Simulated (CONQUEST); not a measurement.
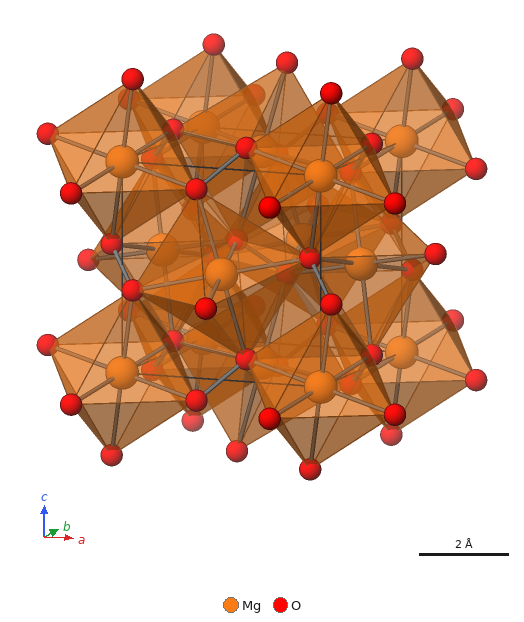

Figure 1. The structure (polyhedral view of the cell of the calculation, seen slightly off an axis; polyhedra are completed across the faces of the cell).

# Single-point calculation of MgO2

The run: single-point calculation of MgO2 (Pa-3, 12 atoms in the cell). Method and program: Kohn-Sham DFT of a periodic cell, PBE, PseudoDojo NC PBE, no spin polarisation (CONQUEST 1.3).

The structure derives from a Materials Project entry.

Input:
```
IO.Title MgO2
IO.Coordinates coords.dat
IO.FractionalAtomicCoords T
IO.Iprint 2
IO.Iprint_init 1
General.NumberOfSpecies 2
General.PseudopotentialType hamann
AtomMove.TypeOfRun static
AtomMove.FullStress T
Grid.GridCutoff 150
DM.SolutionMethod diagon
Diag.MPMesh T
Diag.GammaCentred T
Diag.MPMeshX 2
Diag.MPMeshY 2
Diag.MPMeshZ 2
Diag.kT 0.00183747
minE.SCTolerance 1e-6
SC.MaxIters 100
IO.AtomChargeOutput T
%block ChemicalSpeciesLabel
1 24.310 Mg
2 16.000 O
%endblock
```

Machine: 1 thread of Intel Xeon (Granite Rapids), 192 GiB of memory available, shared host.

Run as:
```bash
Conquest
```

Output:
```
Simulation cell dimensions:     9.1248 a0 x     9.1248 a0 x     9.1248 a0

      Atomic coordinates (a0)
         Atom         X         Y         Z  Species
            1    0.0000    0.0000    0.0000        1
            2    4.5624    0.0000    4.5624        1
            3    0.0000    4.5624    4.5624        1
            4    4.5624    4.5624    0.0000        1
            5    0.8160    8.3088    3.7464        2
            6    5.3784    0.8160    0.8160        2
            7    8.3088    5.3784    8.3088        2
            8    3.7464    3.7464    5.3784        2
            9    5.3784    5.3784    3.7464        2
           10    0.8160    3.7464    0.8160        2
           11    3.7464    8.3088    8.3088        2
           12    8.3088    0.8160    5.3784        2

         Monkhorst-Pack mesh:   2 x   2 x   2 gamma-centred
        This calculation includes non-local pseudopotentials,
         with a maximum core radius of      9.03060065

    Job title: MgO2
    Job to be run: static calculation

    Ground state search:
      Support functions represented with PAO basis
      1:1 PAO to SF mapping
      Non-spin-polarised electrons
      Solving for the K matrix using diagonalisation
      Using Fermi-Dirac smearing

    Integration grid size:     60 x   60 x   60

    Integration grid spacing:  0.152 a0 x 0.152 a0 x 0.152 a0

    Number of species:  2
    --------------------------------------------------------
    |   #  mass (au)  Charge (e)  SF Rad (a0)  NSF  Label  |
    --------------------------------------------------------
    |   1     24.310      10.000        9.277    8  Mg     |
    |   2     16.000       6.000        5.171    9  O      |
    --------------------------------------------------------
          SCF tolerance:                 0.00000100
          SCF iterations:               100

    The functional used will be GGA PBE96

           radial cut-off to be used is taken to be max PAO cut-off radius for this species:    9.030601

           greatest ang. mom. for making density from PAOs:  1

           radial cut-off to be used is taken to be max PAO cut-off radius for this species:    4.914330

           greatest ang. mom. for making density from PAOs:  2
    Minimum blocs/proc is     3375. Maximum blocs/proc is     3375
    set_atom_dens: In set_atomic_density, electrons :      88.000000000000
 matrix_size & matrix_size_padH =          104         104

    Screened ion int: energy:    -284.938545269968 Ha

    new_SC_potl: Starting.  Tolerance:  0.10000E-05

    PulayMixSC: Starting Pulay mixing, A_up =  0.500 A_dn =  0.500
    PulayMixSC: Spin non-polarised calculation.
          Harris-Foulkes Energy            :      -369.982505739349563 Ha
          (TS=0 as O(N) or entropic contribution is negligible)
          DFT Total Energy                 :      -369.612312808226591 Ha
          Total number of electrons        :        87.999999999992212
    PulayMixSC: Pulay iteration     1 residual:              0.60272E-02
          Harris-Foulkes Energy            :      -369.763391790517858 Ha
          (TS=0 as O(N) or entropic contribution is negligible)
          DFT Total Energy                 :      -369.745848790174648 Ha
          Total number of electrons        :        87.999995822125300
    PulayMixSC: Pulay iteration     2 residual:              0.20732E-02
          Harris-Foulkes Energy            :      -369.749851742577675 Ha
          (TS=0 as O(N) or entropic contribution is negligible)
          DFT Total Energy                 :      -369.748944316290704 Ha
          Total number of electrons        :        87.999986637464787
    PulayMixSC: Pulay iteration     3 residual:              0.56794E-03
          Harris-Foulkes Energy            :      -369.749047868128059 Ha
          (TS=0 as O(N) or entropic contribution is negligible)
          DFT Total Energy                 :      -369.749033827986807 Ha
          Total number of electrons        :        87.999981853956925
    PulayMixSC: Pulay iteration     4 residual:              0.45382E-04
          Harris-Foulkes Energy            :      -369.749039655835816 Ha
          (TS=0 as O(N) or entropic contribution is negligible)
          DFT Total Energy                 :      -369.749039381134935 Ha
          Total number of electrons        :        87.999981347909255
    PulayMixSC: Pulay iteration     5 residual:              0.83743E-05
          Harris-Foulkes Energy            :      -369.749039411925082 Ha
          (TS=0 as O(N) or entropic contribution is negligible)
          DFT Total Energy                 :      -369.749039399847561 Ha
          Total number of electrons        :        87.999981201406811
    PulayMixSC: Pulay iteration     6 residual:              0.68623E-06
    PulayMixSC: Reached SCF tolerance of  0.68623E-06 after      6 iterations
      | Number of electrons      =        87.999981
      |* band energy as 2Tr[K.H] =       -96.520484639876003 Ha
      |  screened ion-ion energy =      -284.938545269967676 Ha
      |  Ha correction           =        -1.811815379150705 Ha
      |  XC correction           =        13.521719972009173 Ha
      |* Harris-Foulkes energy   =      -369.749039411925082 Ha
      |* DFT total energy        =      -369.749039399847561 Ha
      |  estimated accuracy      =        -0.000000012077521 Ha

    force: Forces on atoms (Ha/a0)
    force:  Atom   X              Y              Z
    force:     1  -0.0000000000  -0.0000000000  -0.0000000000
    force:     2  -0.0000000000  -0.0000000000  -0.0000000000
    force:     3  -0.0000000000  -0.0000000000  -0.0000000000
    force:     4  -0.0000000000  -0.0000000000  -0.0000000000
    force:     5   0.0084437422  -0.0084437422  -0.0084437422
    force:     6   0.0084437422   0.0084437422   0.0084437422
    force:     7  -0.0084437422   0.0084437422  -0.0084437422
    force:     8  -0.0084437422  -0.0084437422   0.0084437422
    force:     9   0.0084437422   0.0084437422  -0.0084437422
    force:    10   0.0084437422  -0.0084437422   0.0084437422
    force:    11  -0.0084437422  -0.0084437422  -0.0084437422
    force:    12  -0.0084437422   0.0084437422   0.0084437422

    force: Maximum force :        0.00844374(Ha/a0) on atom         8 in z direction
    force: Force Residual:        0.01194125 Ha/a0
    force: Total stress:        -13.91000058     0.00000000    -0.00000000 GPa
                            -0.00000000   -13.91000058     0.00000000
                            -0.00000000     0.00000000   -13.91000058
    force: Average pressure:     13.91000058 GPa

    force: Finished force
    get_E_and_F: Change in energy during last step of electronic optimisation:  0.24391E-06

    BIBLIOGRAPHY: Please consider citing the following references in the conquest.bib file

    CONQUEST:         Bowler2002pt, Miyazaki2004, Nakata2020
    Basis:            Bowler2019
    DM:               Bowler:2006xr
    Pseudopotentials: Hamann2013, Bowler2019
    XC functional:    Perdew1996
```

File coords.dat:
```
    9.1247551303     0.0000000000     0.0000000000
    0.0000000000     9.1247551303     0.0000000000
    0.0000000000     0.0000000000     9.1247551303
12
  0.0000000000   0.0000000000   0.0000000000 1 T T T
  0.5000000000   0.0000000000   0.5000000000 1 T T T
  0.0000000000   0.5000000000   0.5000000000 1 T T T
  0.5000000000   0.5000000000   0.0000000000 1 T T T
  0.0894244400   0.9105755600   0.4105755600 2 T T T
  0.5894244400   0.0894244400   0.0894244400 2 T T T
  0.9105755600   0.5894244400   0.9105755600 2 T T T
  0.4105755600   0.4105755600   0.5894244400 2 T T T
  0.5894244400   0.5894244400   0.4105755600 2 T T T
  0.0894244400   0.4105755600   0.0894244400 2 T T T
  0.4105755600   0.9105755600   0.9105755600 2 T T T
  0.9105755600   0.0894244400   0.5894244400 2 T T T
```

Results in brief:

```json
{"quantity": "outcome", "value": "converged"}
{"quantity": "space group (tolerance 0.01 Å)", "value": "Pa-3 (205)"}
{"quantity": "electrons treated", "value": "88"}
{"quantity": "free energy", "value": "−10061.3839 eV"}
{"quantity": "Fermi energy", "value": "−5.378 eV"}
{"quantity": "gap on the k-point mesh", "value": "3.76 eV"}
{"quantity": "pressure", "value": "13.91 GPa"}
{"quantity": "largest force (length of the vector)", "value": "0.752 eV/Å"}
{"quantity": "wall time", "value": "56 s"}
{"quantity": "peak memory", "value": "1.6 GiB"}
```

The settings depart from the standard set-up of this series, which can bear on the numbers. Points of doubt noted for this run: small atomic basis.
